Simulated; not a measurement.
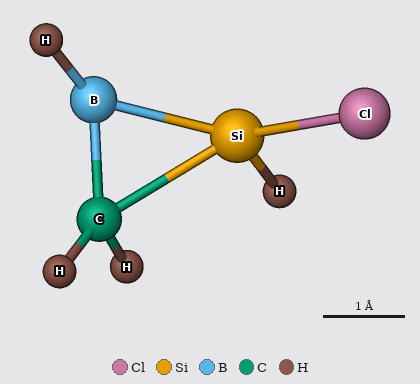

Figure 1. The structure as given in the input (ball-and-stick view, seen at a tilt).

CH4BClSi (charge −2): single-point calculation

System: CH4BClSi, charge −2.
Method: UKS B2PLYP/cc-pVTZ-DK.

Some settings of this run were made unusual or wrong on purpose. The geometry comes from this level: PBE0-D4/def2-TZVP.

**Log**
```
Functional definition: B2PLYP
  name "B2PLYP"
  cite "Grimme, J. Chem. Phys. 124, 034108 (2006) doi:10.1063/1.2148954"
  cite "Becke, Phys. Rev. A 38, 3098 (1988) doi:10.1103/PhysRevA.38.3098"
  cite "Lee, Yang & Parr, Phys. Rev. B 37, 785 (1988) doi:10.1103/PhysRevB.37.785"
  parameter a = 0.53
  parameter c = 0.27
  exchange = (1 - a)*b88_x + a*exact_x
  correlation = (1 - c)*lyp_c + c*(mp2_os + mp2_ss)
1055 factors; integrals over basis functions are off by at most 9.8e-4 eV
mean field evaluation 1: about -22207.2818 eV, gradient 3.1e1 eV
mean field evaluation 2: about -22207.4653 eV, gradient 3.1e1 eV
mean field evaluation 4: about -22213.7216 eV, gradient 5.9e0 eV
mean field evaluation 8: about -22214.0481 eV, gradient 7.5e-1 eV
mean field evaluation 16: about -22214.0719 eV, gradient 2.4e-2 eV
mean field evaluation 32: about -22214.0719 eV, gradient 5.1e-6 eV
mean field evaluation 64: about -22214.0851 eV, gradient 1.7e-1 eV
mean field evaluation 96: about -22214.1246 eV, gradient 4.8e-1 eV
a density is far from that of the atoms, so the factors are made again for it
1106 factors; integrals over basis functions are off by at most 1.0e-3 eV
mean field evaluation 128: about -22214.1345 eV, gradient 1.6e-3 eV
mean field evaluation 160: about -22214.0718 eV, gradient 4.9e-5 eV
mean field evaluation 192: about -22214.0711 eV, gradient 1.6e-1 eV
mean field evaluation 224: about -22213.9880 eV, gradient 1.2e0 eV
mean field -22214.13445877 eV, -816.3543840787 hartree, gradient 3.1e-6 eV, S^2 0.546192; 12 other end points of the search recorded, 0 dependent functions left out
12 core orbitals not correlated: weight in the atoms' cores, before any rotation towards them, 1.000 or more for the frozen orbitals, at most 0.000 for the correlated occupied ones
reference -22214.13462399 eV, -816.3543901503 hartree; 12, 12 occupied and 160, 160 virtual orbitals, 1106 factors
second order -21.53921426 eV of doubles, -0.00000000 eV of singles
the calculation of the forces begins
Total energy: -22219.95021184 eV, -816.5681090619 hartree
Relativity: scalar
Atom 0 at     1.296993     2.153605    -1.114691 Å, force     2.301359     1.286331    -1.707030 eV/Å
Atom 1 at    -0.200214     0.913756    -0.465272 Å, force    -1.228293    -0.381486     1.992123 eV/Å
Atom 2 at    -0.162754     0.007973     1.186797 Å, force    -2.070134     0.739682     2.034514 eV/Å
Atom 3 at     0.001469    -1.021237     0.133395 Å, force     0.211110    -0.177685    -2.080094 eV/Å
Atom 4 at    -1.180934     0.806237    -1.563675 Å, force    -0.248452     0.412210    -0.678918 eV/Å
Atom 5 at     0.334944     0.125514     2.256191 Å, force     0.233890     0.099435     0.291541 eV/Å
Atom 6 at     0.700950    -1.852322     0.204497 Å, force     1.277533    -0.657392    -0.545665 eV/Å
Atom 7 at    -0.698353    -1.190726    -0.693039 Å, force    -0.477013    -1.321093     0.693528 eV/Å
Dipole moment:     0.848256     0.889465    -1.461930 e Å
```

This output came from the following input.

**Input**
```yaml
crystal:
  periodic: [false, false, false]
  atoms:
    - {symbol: Cl, position_ang: [1.296993, 2.153605, -1.114691]}
    - {symbol: Si, position_ang: [-0.200214, 0.913756, -0.465272]}
    - {symbol: B, position_ang: [-0.162754, 0.007973, 1.186797]}
    - {symbol: C, position_ang: [0.001469, -1.021237, 0.133395]}
    - {symbol: H, position_ang: [-1.180934, 0.806237, -1.563675]}
    - {symbol: H, position_ang: [0.334944, 0.125514, 2.256191]}
    - {symbol: H, position_ang: [0.700950, -1.852322, 0.204497]}
    - {symbol: H, position_ang: [-0.698353, -1.190726, -0.693039]}
basis:
  gaussian: {orbitals: cc-pVTZ-DK}
total_charge: -2
magnetization: {spin_polarized: true, initial_magnetization: 0}
hamiltonian: {xc: {name: B2PLYP}}
output: {forces: true}
```

Launch command:
```bash
dft run in.yaml --threads 2 --pin off --events-out ev --progress --plain --max-ram 4352MiB
```

**Outcome**

```csv
quantity,value
outcome,converged
total energy,−22219.9502 eV
mean-field energy,−22214.1346 eV
⟨S²⟩,0.546
SCF solution under orbital rotations,stable
largest force (length of the vector),3.141 eV/Å
hardware,"2 threads of Arm Neoverse V2, 23 GiB of memory available, shared host"
wall time,82 s (CPU time 2.7 min)
peak memory,0.92 GiB
```

**Diagnosis**

The input was spoiled on purpose: charge. The program still converged, but the numbers can't be taken as results for the intended system. ⟨S²⟩ is 0.55 against 0.00 for a pure state: the solution is spin-contaminated.
